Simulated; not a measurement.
Single-point calculation, with input and output: AlH3SeO2

- system: AlH3SeO2
- method: RHF-CCSD(T), frozen core/def2-TZVPP

The geometry comes from this level: PBE0-D4/def2-TZVP.

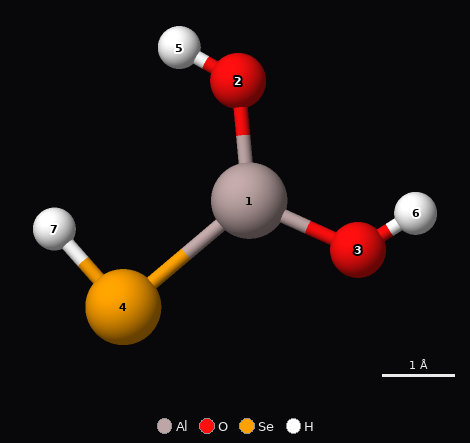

Fig. 1: The structure as given in the input (ball-and-stick view, seen on its broad side; atoms are numbered from 1 in the order of the input). Sticks mark near contacts. Bond lengths as drawn: Al–O 1.69 Å, Al–Se 2.31 Å, H–O 0.95 to 0.96 Å and H–Se 1.47 Å.

**The input**
```yaml
crystal:
  periodic: [false, false, false]
  atoms:
    - {symbol: Al, position_ang: [0.154205, -0.725457, 0.075939]}
    - {symbol: O, position_ang: [0.996205, -0.585381, 1.533612]}
    - {symbol: O, position_ang: [0.998705, -0.901182, -1.371659]}
    - {symbol: Se, position_ang: [-2.145991, -0.696083, -0.116176]}
    - {symbol: H, position_ang: [0.593715, -0.484411, 2.393344]}
    - {symbol: H, position_ang: [1.952714, -0.927643, -1.422372]}
    - {symbol: H, position_ang: [-2.301828, -0.531897, 1.335647]}
basis:
  gaussian: {orbitals: def2-TZVPP}
correlation: {method: ccsd_t}
```

Launch command:
```bash
dft run in.yaml --threads 8 --pin off --events-out ev --progress --plain --max-ram 19148MiB
```

**Log**
```
Functional definition: HF
  name "HF"
  cite "Fock, Z. Phys. 61, 126 (1930) doi:10.1007/BF01340294"
  parent pbe
  exchange = exact_x
  correlation = 0
1218 factors; integrals over basis functions are off by at most 1.5e-3 eV
mean field evaluation 1: about -76009.3269 eV, gradient 5.3e1 eV
mean field evaluation 2: about -76009.4805 eV, gradient 5.4e1 eV
mean field evaluation 4: about -76014.6029 eV, gradient 2.8e0 eV
mean field evaluation 8: about -76014.6696 eV, gradient 2.7e-1 eV
mean field evaluation 16: about -76009.3270 eV, gradient 5.3e1 eV
mean field -76014.67005488 eV, -2793.4875999231 hartree, gradient 7.4e-6 eV, S^2 0.000000; 0 other end points of the search recorded, 0 dependent functions left out
16 core orbitals not correlated: weight in the atoms' cores, before any rotation towards them, 1.000 or more for the frozen orbitals, at most 0.000 for the correlated occupied ones
reference -76014.67005488 eV, -2793.4875999231 hartree; 17, 17 occupied and 161, 161 virtual orbitals, 1218 factors
second order -22.61731901 eV of doubles, -0.00000000 eV of singles
cycle   1  -22.39096647 eV  change    2.3e-1 eV  update   9.7e-2
cycle   2  -22.88624158 eV  change   -5.0e-1 eV  update   2.8e-2
cycle   3  -22.99096066 eV  change   -1.0e-1 eV  update   1.4e-2
cycle   4  -22.97512672 eV  change    1.6e-2 eV  update   3.4e-3
cycle   5  -22.97436417 eV  change    7.6e-4 eV  update   1.5e-3
cycle   6  -22.97489503 eV  change   -5.3e-4 eV  update   4.1e-4
cycle   7  -22.97455087 eV  change    3.4e-4 eV  update   1.5e-4
cycle   8  -22.97451138 eV  change    3.9e-5 eV  update   4.4e-5
cycle   9  -22.97452837 eV  change   -1.7e-5 eV  update   1.8e-5
```

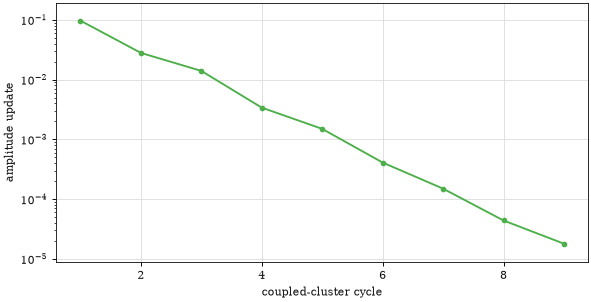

Fig. 2: Convergence of the coupled-cluster equations: amplitude update against the coupled-cluster cycle. The residual falls at every step.

```
perturbative correction -0.81660082 eV, -0.0300095266 hartree
Total energy: -76038.46118407 eV, -2794.3619077944 hartree
```

**Results in brief**

```tsv
quantity	value
outcome	converged
total energy	−76038.4612 eV
mean-field energy	−76014.6701 eV
CCSD correlation	−22.9745 eV
(T) correction	−0.8166 eV
T1 diagnostic	0.011
SCF solution under orbital rotations	stable
hardware	8 threads of Arm Neoverse V2, 23 GiB of memory available, shared host
wall time	29 s (CPU time 3.8 min)
peak memory	2.3 GiB
```
